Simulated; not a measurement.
**C₂H₅B₂N: a spread of methods and bases**

How do the results and run time of C₂H₅B₂N respond when the settings are drawn wide?

Method: the settings change from run to run; program: unnamed code, Gaussian basis.

## Step 1: The geometry

The structure was relaxed beforehand with PBE0-D4 in a triple-zeta def2 set.

10 atoms, charge 0, spin multiplicity 1.

Atoms are counted from 1 here; the program's logs count them from 0.

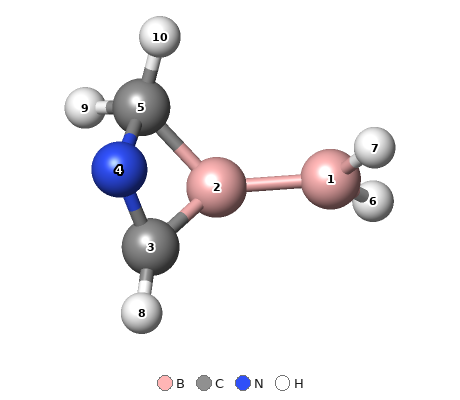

The structure; boron pink, carbon grey, nitrogen blue, hydrogen white; atoms are numbered from 1 in the order of the file.

Coordinates:

```mol
C2H5B2N
  3D, bonds by distance, orders not assigned

 10 10  0  0  0  0  0  0  0  0999 V2000
   -1.3243    0.6059   -1.0450 B   0  0
   -0.3816   -0.0487    0.1428 B   0  0
    0.2033   -1.4292    0.3793 C   0  0
    1.3681   -0.8450    0.3249 N   0  0
    0.9676    0.5117    0.7829 C   0  0
   -2.4510    0.9607   -0.8407 H   0  0
   -0.8947    0.7934   -2.1484 H   0  0
    0.0722   -2.4931    0.2062 H   0  0
    0.9902    0.5651    1.8676 H   0  0
    1.5332    1.3281    0.3333 H   0  0
  1  2  8  0
  2  3  8  0
  3  4  8  0
  4  5  8  0
  1  6  8  0
  1  7  8  0
  3  8  8  0
  5  9  8  0
  5 10  8  0
  2  5  8  0
M  END
```

## Step 2: BHLYP/6-31G*

This run has charge +1, multiplicity 2, density fitting with def2-universal-jkfit, a point charge of 1.00 e beside it, D3(BJ) with three-body dispersion, high accuracy.

Input file in.yaml:

```yaml
crystal:
  periodic: [false, false, false]
  atoms:
    - {symbol: B, position_ang: [-1.324264, 0.605873, -1.045033]}
    - {symbol: B, position_ang: [-0.381564, -0.048653, 0.142849]}
    - {symbol: C, position_ang: [0.203346, -1.429248, 0.379304]}
    - {symbol: N, position_ang: [1.368120, -0.845000, 0.324916]}
    - {symbol: C, position_ang: [0.967578, 0.511711, 0.782893]}
    - {symbol: H, position_ang: [-2.451031, 0.960737, -0.840700]}
    - {symbol: H, position_ang: [-0.894732, 0.793446, -2.148352]}
    - {symbol: H, position_ang: [0.072218, -2.493116, 0.206174]}
    - {symbol: H, position_ang: [0.990213, 0.565096, 1.867603]}
    - {symbol: H, position_ang: [1.533216, 1.328054, 0.333346]}
basis:
  gaussian: {orbitals: "6-31G*", fitting: {mean_field: def2-universal-jkfit}, point_charges: [{charge: 1.00, position_ang: [5.169, -0.650, 0.462]}]}
total_charge: 1
magnetization: {spin_polarized: true, initial_magnetization: 1}
hamiltonian: {xc: {name: BHLYP}, dispersion: d3bjatm}
accuracy: high
```

Command:

```
$ dft run in.yaml --threads 2 --pin off --events-out ev --progress --plain --max-ram 4352MiB
```

What it wrote:

```text
Functional definition: BHLYP
  name "BHLYP"
  cite "Becke, J. Chem. Phys. 98, 1372 (1993) doi:10.1063/1.464304"
  cite "Becke, Phys. Rev. A 38, 3098 (1988) doi:10.1103/PhysRevA.38.3098"
  cite "Lee, Yang & Parr, Phys. Rev. B 37, 785 (1988) doi:10.1103/PhysRevB.37.785"
  parameter a = 0.5
  exchange = (1 - a)*b88_x + a*exact_x
  correlation = lyp_c
467 factors; integrals over basis functions are off by at most 5.7e-2 eV
mean field evaluation 1: about -4971.7333 eV, gradient 4.0e1 eV
mean field evaluation 2: about -4960.0540 eV, gradient 6.2e1 eV
mean field evaluation 4: about -4980.1451 eV, gradient 5.4e0 eV
mean field evaluation 8: about -4980.3544 eV, gradient 2.0e-1 eV
mean field evaluation 16: about -4980.3574 eV, gradient 5.2e-3 eV
mean field evaluation 32: about -4980.3574 eV, gradient 9.4e-7 eV
mean field -4980.35735802 eV, -183.0247570999 hartree, gradient 3.0e-8 eV, S^2 0.764976; 2 other end points of the search recorded, 0 dependent functions left out
reference -4980.35738314 eV, -183.0247580230 hartree; 17, 16 occupied and 68, 69 virtual orbitals, 467 factors
Total energy: -4980.60640572 eV, -183.0339094339 hartree
```

It took 6.5 s on 2 threads of Arm Neoverse V1, shared host.

⟨S²⟩ 0.765.

## Step 3: PBE/cc-pVTZ-DK

Options: D4 dispersion.

Changes to in.yaml since step 2:

```diff
@@ -14,6 +14,3 @@
 basis:
-  gaussian: {orbitals: "6-31G*", fitting: {mean_field: def2-universal-jkfit}, point_charges: [{charge: 1.00, position_ang: [5.169, -0.650, 0.462]}]}
-total_charge: 1
-magnetization: {spin_polarized: true, initial_magnetization: 1}
-hamiltonian: {xc: {name: BHLYP}, dispersion: d3bjatm}
-accuracy: high
+  gaussian: {orbitals: cc-pVTZ-DK}
+hamiltonian: {xc: {name: PBE}, dispersion: d4}
```

The command is unchanged.

What it wrote:

```text
Functional definition: PBE
  name "PBE"
  cite "Perdew, Burke & Ernzerhof, Phys. Rev. Lett. 77, 3865 (1996) doi:10.1103/PhysRevLett.77.3865"
  parent pbe
  parameter kappa = 0.804
  parameter beta = 0.06672455060314922
  exchange = pbe_x(kappa = kappa, mu = beta*pi^2/3)
  correlation = pbe_c(beta = beta)
1234 factors; their error is unknown
mean field evaluation 1: about -4982.7674 eV, gradient 5.9e1 eV
mean field evaluation 2: about -4962.8729 eV, gradient 1.0e2 eV
mean field evaluation 4: about -4991.1872 eV, gradient 1.6e1 eV
mean field evaluation 8: about -4991.6999 eV, gradient 9.4e-2 eV
mean field evaluation 16: about -4991.6673 eV, gradient 1.0e-4 eV
mean field -4991.66725027 eV, -183.4403879739 hartree, gradient 4.2e-5 eV, S^2 0.000000; 0 other end points of the search recorded, 0 dependent functions left out
reference -4991.66729060 eV, -183.4403894560 hartree; 17, 17 occupied and 203, 203 virtual orbitals, 1234 factors
Total energy: -4991.85008269 eV, -183.4471069413 hartree
Relativity: scalar
```

Wall time 3 s (2 threads of Arm Neoverse V1, shared host).

## Step 4: B3LYP/aug-cc-pVDZ

Set apart from the defaults: unrestricted orbitals, D3(BJ) with three-body dispersion.

Changes to in.yaml since step 3:

```diff
@@ -14,3 +14,4 @@
 basis:
-  gaussian: {orbitals: cc-pVTZ-DK}
-hamiltonian: {xc: {name: PBE}, dispersion: d4}
+  gaussian: {orbitals: aug-cc-pVDZ}
+magnetization: {spin_polarized: true, initial_magnetization: 0}
+hamiltonian: {xc: {name: B3LYP}, dispersion: d3bjatm}
```

Same command.

What it wrote:

```text
Functional definition: B3LYP
  name "B3LYP"
  cite "Stephens, Devlin, Chabalowski & Frisch, J. Phys. Chem. 98, 11623 (1994) doi:10.1021/j100096a001"
  cite "Becke, Phys. Rev. A 38, 3098 (1988) doi:10.1103/PhysRevA.38.3098"
  cite "Lee, Yang & Parr, Phys. Rev. B 37, 785 (1988) doi:10.1103/PhysRevB.37.785"
  cite "Vosko, Wilk & Nusair, Can. J. Phys. 58, 1200 (1980) doi:10.1139/p80-159"
  parameter a0 = 0.2
  parameter ax = 0.72
  parameter ac = 0.81
  exchange = (1 - a0 - ax)*slater_x + ax*b88_x + a0*exact_x
  correlation = (1 - ac)*vwn_rpa_c + ac*lyp_c
1398 factors; their error is unknown
mean field evaluation 1: about -4987.4466 eV, gradient 3.9e1 eV
mean field evaluation 2: about -4978.6383 eV, gradient 5.7e1 eV
mean field evaluation 4: about -4995.6106 eV, gradient 6.0e0 eV
mean field evaluation 8: about -4995.7661 eV, gradient 8.2e-2 eV
mean field evaluation 16: about -4995.7338 eV, gradient 1.2e-4 eV
mean field -4995.73379784 eV, -183.5898308407 hartree, gradient 2.7e-5 eV, S^2 0.000000; 0 other end points of the search recorded, 0 dependent functions left out
reference -4995.73416557 eV, -183.5898443543 hartree; 17, 17 occupied and 143, 143 virtual orbitals, 1398 factors
Total energy: -4996.05360131 eV, -183.6015834015 hartree
```

Wall time 7.5 s (2 threads of Arm Neoverse V1, shared host).

⟨S²⟩ 0.000.

## Step 5: B3LYP5/def2-TZVP

Options: a point charge of 0.50 e beside it.

Changes to in.yaml since step 4:

```diff
@@ -14,4 +14,4 @@
 basis:
-  gaussian: {orbitals: aug-cc-pVDZ}
-magnetization: {spin_polarized: true, initial_magnetization: 0}
-hamiltonian: {xc: {name: B3LYP}, dispersion: d3bjatm}
+  gaussian: {orbitals: def2-TZVP, point_charges: [{charge: 0.50, position_ang: [5.237, -0.272, -0.404]}]}
+hamiltonian: {xc: {name: B3LYP5}}
+output: {forces: true}
```

The command is unchanged.

What it wrote:

```text
Functional definition: B3LYP5
  name "B3LYP5"
  cite "Stephens, Devlin, Chabalowski & Frisch, J. Phys. Chem. 98, 11623 (1994) doi:10.1021/j100096a001"
  cite "Becke, Phys. Rev. A 38, 3098 (1988) doi:10.1103/PhysRevA.38.3098"
  cite "Lee, Yang & Parr, Phys. Rev. B 37, 785 (1988) doi:10.1103/PhysRevB.37.785"
  cite "Vosko, Wilk & Nusair, Can. J. Phys. 58, 1200 (1980) doi:10.1139/p80-159"
  parameter a0 = 0.2
  parameter ax = 0.72
  parameter ac = 0.81
  exchange = (1 - a0 - ax)*slater_x + ax*b88_x + a0*exact_x
  correlation = (1 - ac)*vwn5_c + ac*lyp_c
1073 factors; their error is unknown
mean field evaluation 1: about -4986.2999 eV, gradient 5.5e1 eV
mean field evaluation 2: about -4977.5701 eV, gradient 8.1e1 eV
mean field evaluation 4: about -4993.7288 eV, gradient 7.6e0 eV
mean field evaluation 8: about -4993.8475 eV, gradient 1.2e-1 eV
mean field evaluation 16: about -4993.8264 eV, gradient 7.2e-4 eV
mean field -4993.82640917 eV, -183.5197355997 hartree, gradient 1.1e-5 eV, S^2 0.000000; 0 other end points of the search recorded, 0 dependent functions left out
the calculation of the forces begins
reference -4993.82667716 eV, -183.5197454484 hartree; 17, 17 occupied and 168, 168 virtual orbitals, 1073 factors
Total energy: -4993.82667716 eV, -183.5197454484 hartree
Atom 0 at    -1.324264     0.605873    -1.045033 Å, force    -0.124170     0.052814    -0.052739 eV/Å
Atom 1 at    -0.381564    -0.048653     0.142849 Å, force    -0.293212     0.148061    -0.075673 eV/Å
Atom 2 at     0.203346    -1.429248     0.379304 Å, force    -0.043922    -0.221742    -0.104504 eV/Å
Atom 3 at     1.368120    -0.845000     0.324916 Å, force     0.502880    -0.278796    -0.005071 eV/Å
Atom 4 at     0.967578     0.511711     0.782893 Å, force    -0.000846     0.260452     0.156620 eV/Å
Atom 5 at    -2.451031     0.960737    -0.840700 Å, force     0.109167    -0.033983    -0.020567 eV/Å
Atom 6 at    -0.894732     0.793446    -2.148352 Å, force    -0.027437    -0.015933     0.081273 eV/Å
Atom 7 at     0.072218    -2.493116     0.206174 Å, force    -0.022657     0.040458     0.024978 eV/Å
Atom 8 at     0.990213     0.565096     1.867603 Å, force     0.010266     0.047619    -0.020759 eV/Å
Atom 9 at     1.533216     1.328054     0.333346 Å, force    -0.021683     0.036473     0.006213 eV/Å
Dipole moment:    -0.348496     0.005265     0.135912 e Å
```

Run time: 4.5 s. Hardware: 2 threads of Arm Neoverse V1, shared host.

Largest force 0.575 eV/Å, dipole 1.80 D.

## Step 6: rPW86-PBE/def2-SVP

Set apart from the defaults: D3(BJ) dispersion.

Changes to in.yaml since step 5:

```diff
@@ -14,4 +14,3 @@
 basis:
-  gaussian: {orbitals: def2-TZVP, point_charges: [{charge: 0.50, position_ang: [5.237, -0.272, -0.404]}]}
-hamiltonian: {xc: {name: B3LYP5}}
-output: {forces: true}
+  gaussian: {orbitals: def2-SVP}
+hamiltonian: {xc: {name: rPW86-PBE}, dispersion: d3bj}
```

Same command.

What it wrote:

```text
Functional definition: rPW86-PBE
  name "rPW86-PBE"
  cite "Murray, Lee & Langreth, J. Chem. Theory Comput. 5, 2754 (2009) doi:10.1021/ct900365q"
  cite "Perdew, Burke & Ernzerhof, Phys. Rev. Lett. 77, 3865 (1996) doi:10.1103/PhysRevLett.77.3865"
  parent pbe
  exchange = rpw86_x
  correlation = pbe_c
1086 factors; their error is unknown
mean field evaluation 1: about -4995.5520 eV, gradient 4.9e1 eV
mean field evaluation 2: about -4983.4516 eV, gradient 8.2e1 eV
mean field evaluation 4: about -5002.4841 eV, gradient 1.1e1 eV
mean field evaluation 8: about -5002.7647 eV, gradient 2.6e-1 eV
mean field evaluation 16: about -5002.7043 eV, gradient 1.3e-4 eV
mean field -5002.70428268 eV, -183.8459914336 hartree, gradient 2.6e-5 eV, S^2 0.000000; 0 other end points of the search recorded, 0 dependent functions left out
reference -5002.70438131 eV, -183.8459950582 hartree; 17, 17 occupied and 78, 78 virtual orbitals, 1086 factors
Total energy: -5002.88932445 eV, -183.8527915934 hartree
```

Run time: 3.3 s. Hardware: 2 threads of Arm Neoverse V1, shared host.

(Part 1 of 2 ends here.)
